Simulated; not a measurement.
## Single-point calculation of Al2Cu

Al2Cu (6 atoms in the cell), computed with DFT r2SCAN, scalar-relativistic, plane waves, PAW, no spin polarisation.

The structure derives from a Materials Project entry. It belongs to a series of runs on one base structure; here: all atoms moved at random, sigma 0.15 A a component. Figures and captions count atoms from 1; the log counts them from 0 in places.

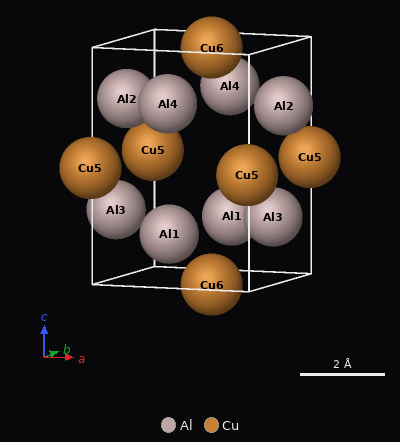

Figure 1. The structure (spheres-only view of the cell of the calculation, seen slightly off an axis; atoms are numbered from 1 in the order of the input).

**Input**
```yaml
crystal:
  lattice:
    - [-2.0273575169, 2.0273575169, 2.8669875136]
    - [2.0273575169, -2.0273575169, 2.8669875136]
    - [4.0547150338, 4.0547150338, 0.0]
  atoms:
    - { symbol: Al, position: [0.4961288376, -0.0116504962, 0.2289565556] }
    - { symbol: Al, position: [-0.0060719437, 0.5695282466, 0.7412798307] }
    - { symbol: Al, position: [-0.0550544717, 0.5230128247, 0.2746023923] }
    - { symbol: Al, position: [0.5013366302, -0.0523245482, 0.782193126] }
    - { symbol: Cu, position: [0.0014091571, -0.0315417353, 0.4942827157] }
    - { symbol: Cu, position: [0.5622517905, 0.5029757082, -0.0213146203] }
basis:
  ecutwfc: 500
kpoints:
  mp_grid: { grid: [8, 8, 6] }
hamiltonian:
  xc: r2scan
scf:
  occupations: { method: gaussian, width: 0.15 }
output:
  forces: true
  stress: true
  eigenvalues: true
```

Launch command:
```bash
dft run input.yaml --threads 2 --pin off --max-ram 5120MiB --backend cpu --events-out ev --progress --plain --runs-dir out
```

**Output**
```
Engine: dft, x86_64-unknown-linux-gnu
Pseudopotentials: kind: paw
Pseudopotential: Al, paw, valence charge 3, recommended cutoff 500 eV (meta_gga), Al.paw
Pseudopotential: Cu, paw, valence charge 19, recommended cutoff 500 eV (meta_gga), Cu.paw
Functional definition: r2SCAN
  parameter k0 = 0.174
  parameter k1 = 0.065
  parameter a1 = 4.9479
  exchange = r2scan_x(k0 = k0, k1 = k1, a1 = a1)
  correlation = r2scan_c
Crystal: 6 atoms, lattice volume = 94.271 Å³
Basis set: ecut = 500 eV, 2429 PW (Γ), exchange–correlation on 120×120×180 points (64 copies of the dense FFT grid, shifted against one another)
Bands: 31, of which v1, the nominal top of the filled ones, is band 25 counted from 1 (24 counted from 0)
Symmetry: 1 space group operations
Space group: P1 (ITA 1), of the structure as read, at distance tolerance 4.6e-5 Å
k-points: 196 of 384 (time reversal used)
Non-local potential: Al, projectors of the file, l = 0: 2, l = 1: 2, l = 2: 1
Non-local potential: Cu, projectors of the file, l = 0: 3, l = 1: 2, l = 2: 3, l = 3: 1
PAW form: soft (Blöchl's): semilocal exchange-correlation on the pseudo side does not see the compensation charge
PAW frozen core: Al, regenerated for the run's functional (the file was generated under x = pbe(κ = 0.804, μ = 0.2195149727645171), c = pbe(β = 0.06672455060314922))
PAW frozen core: Cu, regenerated for the run's functional (the file was generated under x = pbe(κ = 0.804, μ = 0.2195149727645171), c = pbe(β = 0.06672455060314922))
PAW one-centre angular grid: Al, 302 points (default); XC on 160 Gauss nodes
PAW one-centre angular grid: Cu, 590 points (default); XC on 160 Gauss nodes
Initial density: superposition of atomic densities (neutral atoms: chi_scale 0, normalization atom), corrected by the library's trained network
Initial wavefunctions: pseudopotential atomic-orbital guess
Functional: x = r2scan, c = r2scan; τ floored in thin density (d = 2e-4 eV/Å³)
SCF iter   1: F=—  HF=-15423.483585 eV  |F-HF|=—  |Δ(HF+E_count)|=         —  Δρ=2.10e-2  dr2=3.11e-1  dr2_τ=3.36e-2  ethr=1.77e-3  ⟨swp⟩=7.0  Hψ=28660  notcnv=0  defer=3
preconditioner: auto → Kerker (q_TF=auto, 2.455 Å⁻¹)  [metal: Δε(μ)=0.028 eV  Ē_g=7.951 eV  σ=0.150 eV  W_gap=0.11  n_scr=28 (ndim 8)  ℏωp=22.3 eV  f_vac=0.000  D(μ)=1.38/eV (n_scr^D=6)]
SCF iter   2: F=—  HF=-15423.544931 eV  |F-HF|=—  |Δ(HF+E_count)|=   6.13e-2  Δρ=1.63e-2  dr2=1.23e-1  dr2_τ=1.51e-3  ethr=6.22e-4  ⟨swp⟩=2.0  Hψ=11459  notcnv=0  defer=242
SCF iter   3: F=—  HF=-15423.505100 eV  |F-HF|=—  |Δ(HF+E_count)|=   3.98e-2  Δρ=4.39e-3  dr2=2.58e-2  dr2_τ=6.66e-5  ethr=2.46e-4  ⟨swp⟩=2.1  Hψ=9788  notcnv=0  defer=242
SCF iter   4: F=—  HF=-15423.499073 eV  |F-HF|=—  |Δ(HF+E_count)|=   6.03e-3  Δρ=1.63e-3  dr2=1.80e-3  dr2_τ=2.17e-5  ethr=5.16e-5  ⟨swp⟩=1.8  Hψ=10376  notcnv=0  defer=242
SCF iter   5: F=—  HF=-15423.500170 eV  |F-HF|=—  |Δ(HF+E_count)|=   1.10e-3  Δρ=2.89e-3  dr2=5.04e-3  dr2_τ=2.62e-5  ethr=3.60e-6  ⟨swp⟩=2.0  Hψ=10546  notcnv=0  defer=242
SCF iter   6: F=—  HF=-15423.499195 eV  |F-HF|=—  |Δ(HF+E_count)|=   9.75e-4  Δρ=4.62e-4  dr2=2.46e-4  dr2_τ=2.03e-6  ethr=3.60e-6  ⟨swp⟩=2.1  Hψ=9314  notcnv=0  defer=242
SCF iter   7: F=—  HF=-15423.499167 eV  |F-HF|=—  |Δ(HF+E_count)|=   2.80e-5  Δρ=2.14e-4  dr2=5.40e-5  dr2_τ=1.84e-7  ethr=4.93e-7  ⟨swp⟩=2.0  Hψ=9176  notcnv=0  defer=242
SCF iter   8: F=—  HF=-15423.499167 eV  |F-HF|=—  |Δ(HF+E_count)|=   2.57e-7  Δρ=6.51e-5  dr2=5.24e-6  dr2_τ=1.67e-8  ethr=1.08e-7  ⟨swp⟩=2.3  Hψ=9182  notcnv=0  defer=242
SCF iter   9: F=—  HF=-15423.499167 eV  |F-HF|=—  |Δ(HF+E_count)|=   2.52e-7  Δρ=1.62e-5  dr2=3.07e-7  dr2_τ=9.64e-10  ethr=1.05e-8  ⟨swp⟩=2.2  Hψ=8706  notcnv=0  defer=242
SCF iter  10: F=-15423.499167 eV  HF=-15423.499167 eV  |F-HF|=8.60e-9  |Δ(HF+E_count)|=   6.97e-8  Δρ=3.64e-6  dr2=1.76e-8  dr2_τ=1.40e-10  ethr=2.00e-10  ⟨swp⟩=9.0  Hψ=25452  notcnv=0
SCF 1 converged in 10 iterations: F = -15423.499167 eV  dr2 = 1.76e-8
  greatest PAW one-centre occupation: 1.000 electrons in one spin orbital (limit 2), on the Cu atom at site 4 (counted from 0), in its partial waves of l = 0
```

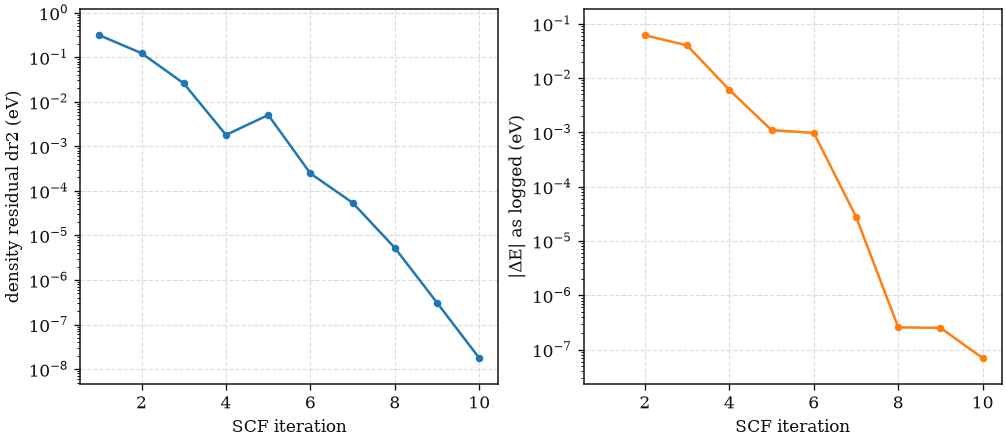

Figure 2. Convergence of the self-consistent field: density residual dr2 and size of the energy change against the SCF iteration. The residual comes down, with one marked jump up, by a factor of about 3, at step 5.

```
SCF converged after 10 iterations
Free energy (F): -15423.499167 eV
Harris-Foulkes:  -15423.499167 eV  (|F-HF|=8.60e-9)
Internal energy: -15423.483645 eV  (E = F + TS)
E sigma→0 (E₀):  -15423.491406 eV
Entropy (-TS):   -0.015522 eV (-2.587 meV/atom)
Fermi energy:    9.330480 eV
--- Per-component energies (eV) ---
  E_band       = -1044.724992
  E_kinetic    = 697.432368
  E_local      = -11867.025095  (includes V_loc(G=0)·N_el)
  E_nonlocal   = 812.842932
  E_hartree    = 5318.869746
  E_xc         = -318.960835
  E_vxc        = -381.942210  (∫ρ·V_xc dr)
  E_paw        = -5234.136392  (= ΣΔE_a)
  E_vpaw       = -968.279633  (= ΣTr[D̂ρ^β])
  E_aug_tail   = 0.000288  (compensation charges beyond the density's cutoff)
  E_vtau       = 24.514751  (kinetic-family band-sum trace: ∫τ·v_τ [+ j·A + Jᵃ·Aᵃ] dr)
  E_ewald      = -4831.664009
  E_core_change = -0.842648  (= ΣΔE_core)
  E_smearing   = -0.015522  (= −TS)
  E_closure    = -0.000000  (closes the sum)
  Σ components = -15423.499167   (vs F -15423.499167, Δ=0.00e0)
--- Forces (eV/Å), atoms counted from 1 ---
  atom   1  Al     1.25999187     0.17330618     0.25496834
  atom   2  Al    -1.69251472     2.85384807    -1.18417380
  atom   3  Al    -2.05037813     1.03739160    -0.38640633
  atom   4  Al     0.12867742    -3.43879974     2.06360704
  atom   5  Cu     1.31825362    -1.76121399     2.35469140
  atom   6  Cu     1.03600242     1.13544417    -3.10267647
  max |Σ_I F_I| component: 3.25e-5 eV/Å
--- Stress (GPa, compression-positive) ---
        7.140772       0.672400       0.613043
        0.672400      13.435566      -5.171689
        0.613043      -5.171688       7.650270
  P = ⅓ Tr σ = 9.4089 GPa (94.089 kbar)
--- Band table (eV; the first three rows and the last of 196) ---
  k-point 0: bands = ["-108.7152", "-108.5476", "-64.5866", "-64.4816", "-64.4606", "-64.4156", "-64.3469", "-64.2643", "-1.6192", "2.5927", "2.8573", "4.0105", "4.3758", "4.3949", "4.4568", "4.7760", "4.8623", "4.9389", "4.9879", "5.1627", "5.1776", "7.2340", "7.3042", "9.7670", "10.7976", "11.6364", "11.8828", "12.1457", "12.4792", "12.7783", "13.0885"]
  k-point 1: bands = ["-108.7152", "-108.5476", "-64.5866", "-64.4816", "-64.4606", "-64.4156", "-64.3469", "-64.2643", "-1.4891", "1.5280", "3.6081", "4.1131", "4.3636", "4.3992", "4.4841", "4.7432", "4.8390", "4.9355", "4.9842", "5.1588", "5.5772", "7.4139", "7.4914", "9.8147", "10.7126", "10.7869", "11.1107", "11.7145", "11.9535", "13.9236", "14.1298"]
  k-point 2: bands = ["-108.7152", "-108.5476", "-64.5866", "-64.4816", "-64.4606", "-64.4156", "-64.3469", "-64.2643", "-1.1031", "0.4469", "3.8834", "4.2330", "4.3192", "4.4391", "4.5254", "4.6479", "4.7974", "4.9119", "4.9676", "5.1497", "6.8664", "7.9082", "8.0234", "9.5190", "9.6601", "10.1716", "10.5744", "11.1129", "11.4252", "13.0752", "15.5002"]
  k-point 195: bands = ["-108.7152", "-108.5476", "-64.5867", "-64.4817", "-64.4607", "-64.4156", "-64.3469", "-64.2644", "2.5696", "2.7214", "3.1948", "3.3913", "4.0551", "4.1724", "4.3039", "4.4495", "4.7380", "4.8761", "5.0674", "5.3300", "5.3663", "5.5499", "5.6502", "5.7586", "6.7542", "6.8696", "12.9274", "13.0097", "13.8491", "14.2609", "14.9619"]
```

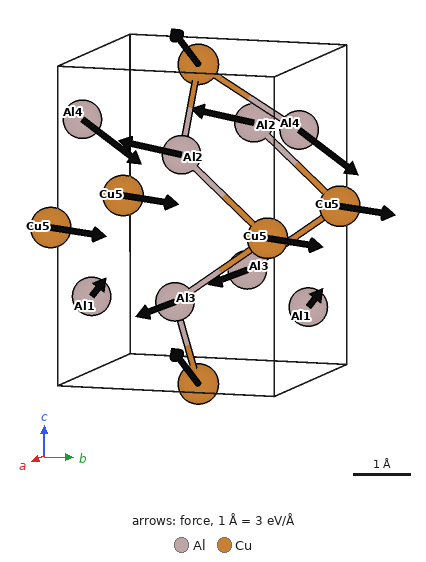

Figure 3. Forces on the atoms as black arrows (ball-and-stick view of the cell of the calculation, seen slightly off an axis; atoms are numbered from 1 in the order of the input). The largest act on Al4 (4.01 eV/Å); Al2 (3.52 eV/Å); Cu6 (3.46 eV/Å); Cu5 (3.22 eV/Å), among others. The geometry is not a stationary point of this energy.

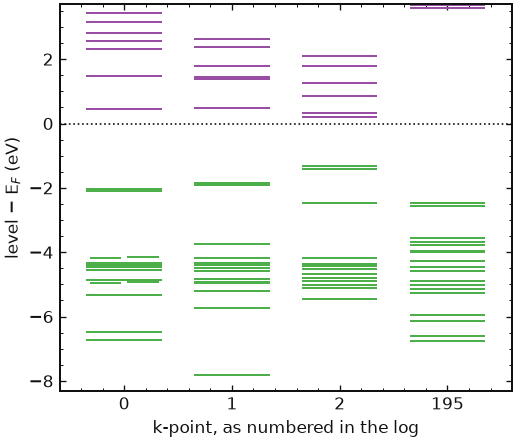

Figure 4. Kohn–Sham levels near the Fermi level (dotted) at the few k-points that the log prints; levels within 0.02 eV of each other stand side by side. The system is metallic on the full mesh.

**Key numbers**

- outcome: converged
- space group (tolerance 0.01 Å): P1 (1)
- electrons treated: 50
- free energy: −15423.4992 eV
- Fermi energy: 9.330 eV
- gap on the k-point mesh: none (metallic)
- pressure: 9.41 GPa
- largest force (length of the vector): 4.013 eV/Å
- hardware: 2 threads of Intel Xeon @ 2.50GHz (Skylake/Cascade Lake), 189 GiB of memory available, shared host
- wall time: 3.1 min (CPU time 3.8 min)
- peak memory: 0.88 GiB
